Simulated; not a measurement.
# ZnO and ZnS: how the bands change down the column

ZnO and ZnS in one structure type (P6₃mc), both calculated with the LDA functional. They differ in one element alone, O and S, which stand in one column of the periodic table. Each panel has its zero at its own valence-band top.

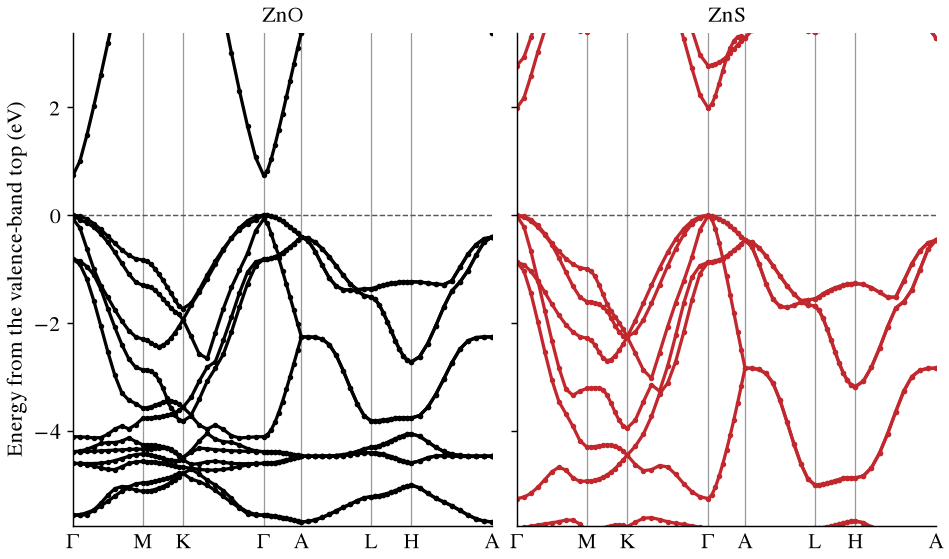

```
compound  a (Å)  gap on the path (eV)    kind  valence top  conduction bottom
     ZnO   3.25                  0.74  direct            Γ                  Γ
     ZnS   3.81                  1.99  direct            Γ                  Γ
```

From ZnO to ZnS the gap rises, from 0.74 to 1.99 eV. Both gaps are direct on this path.

What the underlying runs cost (SCF, bands and DOS, LDA, 4 atoms, cutoff 420 eV), on shared hosts:

| formula | k-mesh | dense mesh | hardware | wall time |
| --- | --- | --- | --- | --- |
| ZnO | 12×12×6 | 18×18×10 | 4 threads of Arm Neoverse V2 | 11 s |
| ZnS | 12×12×4 | 12×12×8 | 2 threads of Arm Neoverse V1 | 23 s |
